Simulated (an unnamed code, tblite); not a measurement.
**The cluster Zn₉H₂₄O₉: which spin state is lowest**

Aim: set other spin states of the cluster Zn₉H₂₄O₉ against its singlet, on many levels of theory.

Method: as each input shows; program: unnamed code, Gaussian basis.

The runs, in order: triplet, at the geometry of the singlet (GFN1-xTB, GFN2-xTB, PBE0-D4/def2-SVP, PBE-D4/def2-SVP); the singlet's energies come from earlier runs.

1 further run of the same task is left out (set aside as unsound or not needed).

## 1. The geometry

The geometry is that of the singlet, from an earlier relaxation (r2SCAN-D4/def2-SVP).

42 atoms, charge 0, spin multiplicity 1.

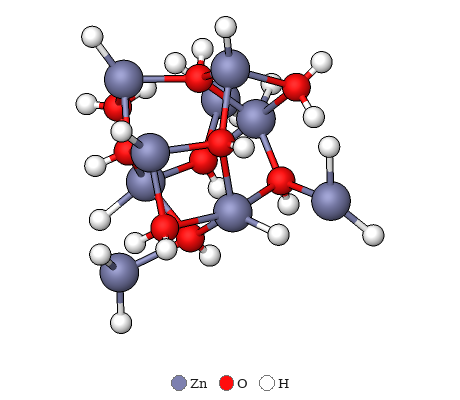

The structure; zinc blue, oxygen red, hydrogen white.

## 2. Triplet at the fixed geometry, GFN1-xTB

Tight binding, by tblite at 300 K electronic temperature and without a spin-polarisation term:

```python
tblite.interface.Calculator('GFN1-xTB', numbers, positions, charge=0, uhf=2).singlepoint()
```

Energy -1694.7422 eV.

## 3. Triplet at the fixed geometry, GFN2-xTB

Tight binding, by tblite at 300 K electronic temperature and without a spin-polarisation term:

```python
tblite.interface.Calculator('GFN2-xTB', numbers, positions, charge=0, uhf=2).singlepoint()
```

Energy -1469.9814 eV.

## 4. Triplet at the fixed geometry, PBE0-D4/def2-SVP

in.yaml

```yaml
crystal:
  periodic: [false, false, false]
  atoms:
    - {symbol: Zn, position_ang: [-1.545275, -3.277778, -1.477452]}
    - {symbol: O, position_ang: [0.983915, -3.013149, 0.578479]}
    - {symbol: O, position_ang: [-0.124277, -1.673116, -1.563694]}
    - {symbol: Zn, position_ang: [-1.844586, -0.739913, -0.663403]}
    - {symbol: Zn, position_ang: [0.559659, -1.809992, 2.235223]}
    - {symbol: O, position_ang: [-1.142730, -1.202437, 1.262952]}
    - {symbol: O, position_ang: [-1.383153, 0.941233, -1.564698]}
    - {symbol: Zn, position_ang: [-2.060858, 2.974759, -1.485183]}
    - {symbol: Zn, position_ang: [-1.847649, 0.427922, 2.234148]}
    - {symbol: O, position_ang: [-3.099793, 0.657620, 0.575590]}
    - {symbol: Zn, position_ang: [1.562854, -1.229344, -0.665614]}
    - {symbol: O, position_ang: [1.616783, -0.386850, 1.259329]}
    - {symbol: O, position_ang: [1.509721, 0.725649, -1.564596]}
    - {symbol: Zn, position_ang: [0.284370, 1.966331, -0.665369]}
    - {symbol: Zn, position_ang: [1.295629, 1.391556, 2.233720]}
    - {symbol: O, position_ang: [-0.468242, 1.595568, 1.261243]}
    - {symbol: Zn, position_ang: [3.611177, 0.295100, -1.482720]}
    - {symbol: O, position_ang: [2.122727, 2.357125, 0.573994]}
    - {symbol: H, position_ang: [-1.057098, -3.850407, 0.005658]}
    - {symbol: H, position_ang: [-1.793118, -3.931883, -2.868016]}
    - {symbol: H, position_ang: [0.021154, -3.430952, 0.228563]}
    - {symbol: H, position_ang: [1.587867, -3.766218, 0.673575]}
    - {symbol: H, position_ang: [-0.070434, -1.472740, -2.509253]}
    - {symbol: H, position_ang: [-2.821903, -2.002198, -1.008249]}
    - {symbol: H, position_ang: [0.638197, -2.310036, 3.686083]}
    - {symbol: H, position_ang: [-1.720967, -1.972828, 1.406866]}
    - {symbol: H, position_ang: [-1.232713, 0.790876, -2.509055]}
    - {symbol: H, position_ang: [-2.498213, 3.512318, -2.879013]}
    - {symbol: H, position_ang: [-2.802693, 2.843023, -0.003297]}
    - {symbol: H, position_ang: [-2.320263, 0.609292, 3.685166]}
    - {symbol: H, position_ang: [-4.054089, 0.512155, 0.671390]}
    - {symbol: H, position_ang: [-2.979651, 1.699405, 0.222899]}
    - {symbol: H, position_ang: [3.143338, -1.448637, -1.013492]}
    - {symbol: H, position_ang: [2.574197, -0.499234, 1.398334]}
    - {symbol: H, position_ang: [1.308042, 0.672694, -2.509859]}
    - {symbol: H, position_ang: [-0.318810, 3.443565, -1.014184]}
    - {symbol: H, position_ang: [1.690877, 1.709987, 3.683895]}
    - {symbol: H, position_ang: [-0.847255, 2.481294, 1.403687]}
    - {symbol: H, position_ang: [3.865413, 1.002057, -0.000047]}
    - {symbol: H, position_ang: [4.293594, 0.403315, -2.877262]}
    - {symbol: H, position_ang: [2.963422, 1.729652, 0.223695]}
    - {symbol: H, position_ang: [2.475436, 3.255915, 0.666768]}
basis:
  gaussian: {orbitals: def2-SVP, fitting: {mean_field: def2-universal-jkfit}}
magnetization: {spin_polarized: true, initial_magnetization: 2}
hamiltonian: {xc: pbe0, dispersion: d4}
scf: {omitted_lower_state_checks: [starts]}
output: {orbitals: {seedname: orbitals}}
```

Command:

```
> dft run in.yaml --threads 2 --pin off --events-out ev --progress --plain --max-ram 32768MiB --backend cuda --devices 0, --max-vram 18GiB
```

Log:

```text
Functional definition: PBE0
  name "PBE0"
  cite "Adamo & Barone, J. Chem. Phys. 110, 6158 (1999) doi:10.1063/1.478522"
  cite "Perdew, Burke & Ernzerhof, Phys. Rev. Lett. 77, 3865 (1996) doi:10.1103/PhysRevLett.77.3865"
  parent pbe
  parameter a = 0.25
  parameter kappa = 0.804
  parameter beta = 0.06672455060314922
  exchange = (1 - a)*pbe_x(kappa = kappa, mu = beta*pi^2/3) + a*exact_x
  correlation = pbe_c(beta = beta)
these checks for a lower state are left out or cut short: starts
3501 factors; integrals over basis functions are off by at most 3.2e-1 eV
mean field evaluation 1: about -454402.1410 eV, gradient 1.1e2 eV
mean field evaluation 2: about -454303.1658 eV, gradient 1.9e2 eV
mean field evaluation 4: about -454435.8262 eV, gradient 1.9e1 eV
mean field evaluation 8: about -454437.5172 eV, gradient 7.9e0 eV
mean field evaluation 16: about -454438.4516 eV, gradient 3.2e-1 eV
mean field evaluation 32: about -454438.4528 eV, gradient 4.8e-4 eV
mean field -454438.45284880 eV, -16700.3051127469 hartree, gradient 5.7e-6 eV, S^2 2.006508; 0 other end points of the search recorded, 0 dependent functions left out
reference -454438.45293587 eV, -16700.3051159464 hartree; 184, 182 occupied and 341, 343 virtual orbitals, 3501 factors
Total energy: -454440.37122761 eV, -16700.3756118676 hartree
Checks for a lower state left out: starts
```

Run time: 13 s. Hardware: 1 × H100 (card shared with other runs) with 2 threads of AMD EPYC 7R13, shared host; peak host memory 1.3 GiB.

From the report: HOMO -1.75 eV, LUMO -6.40 eV (over both spins; with the spin held, an empty level of the minority spin lies below the top filled one); ⟨S²⟩ 2.007 (pure: 2.00).

## 5. Triplet at the fixed geometry, PBE-D4/def2-SVP

start.molden holds the orbitals of an earlier run on this state, given as this run's starting guess.

in.yaml: that of step 4 with these lines changed.

```diff
@@ -46,5 +46,5 @@
 basis:
-  gaussian: {orbitals: def2-SVP, fitting: {mean_field: def2-universal-jkfit}}
+  gaussian: {orbitals: def2-SVP, fitting: {mean_field: def2-universal-jkfit}, initial_orbitals: start.molden}
 magnetization: {spin_polarized: true, initial_magnetization: 2}
-hamiltonian: {xc: pbe0, dispersion: d4}
+hamiltonian: {xc: pbe, dispersion: d4}
 scf: {omitted_lower_state_checks: [starts]}
```

Launched as before.

Log:

```text
Functional definition: PBE
  name "PBE"
  cite "Perdew, Burke & Ernzerhof, Phys. Rev. Lett. 77, 3865 (1996) doi:10.1103/PhysRevLett.77.3865"
  parent pbe
  parameter kappa = 0.804
  parameter beta = 0.06672455060314922
  exchange = pbe_x(kappa = kappa, mu = beta*pi^2/3)
  correlation = pbe_c(beta = beta)
these checks for a lower state are left out or cut short: starts
3501 factors; integrals over basis functions are off by at most 3.2e-1 eV
mean field evaluation 1: about -454431.2558 eV, gradient 1.2e1 eV
mean field evaluation 2: about -454431.9407 eV, gradient 7.2e-1 eV
mean field evaluation 4: about -454431.9526 eV, gradient 1.7e-1 eV
mean field evaluation 8: about -454431.9531 eV, gradient 1.2e-4 eV
mean field evaluation 16: about -454431.9531 eV, gradient 3.1e-5 eV
mean field -454431.95314465 eV, -16700.0662530250 hartree, gradient 2.6e-6 eV, S^2 2.002016; 0 other end points of the search recorded, 0 dependent functions left out
reference -454431.95326208 eV, -16700.0662573403 hartree; 184, 182 occupied and 341, 343 virtual orbitals, 3501 factors
Total energy: -454434.11651746 eV, -16700.1457555094 hartree
Checks for a lower state left out: starts
```

Run time: 9.5 s. Hardware: 1 × H100 (card shared with other runs) with 2 threads of AMD EPYC 7R13, shared host; peak host memory 1.2 GiB.

Report: HOMO -1.67 eV, LUMO -6.09 eV (over both spins; with the spin held, an empty level of the minority spin lies below the top filled one); ⟨S²⟩ 2.002 (pure: 2.00).

## 6. Triplet less singlet, vertical

The singlet's energies are those of its earlier runs, whose logs aren't repeated here.

```
           level  triplet less singlet, vertical (eV)    time
        GFN1-xTB                               +4.940       -
        GFN2-xTB                               +4.261       -
 PBE-D4/def2-SVP                               +4.297    16 s
PBE0-D4/def2-SVP                               +5.494    20 s
```

Times add the two runs. Tight binding without a spin term can't rank spin states.

## 7. Outcome

| quantity | value |
| --- | --- |
| triplet less singlet, vertical, functionals in def2-SVP | +4.297 (PBE-D4) to +5.494 eV (PBE0-D4) |

All functionals put the triplet above the singlet, over a spread of 1.197 eV. The checks for a lower triplet were left out, so another state of that spin may lie lower. These are electronic energies, without zero-point motion, entropy or surroundings.
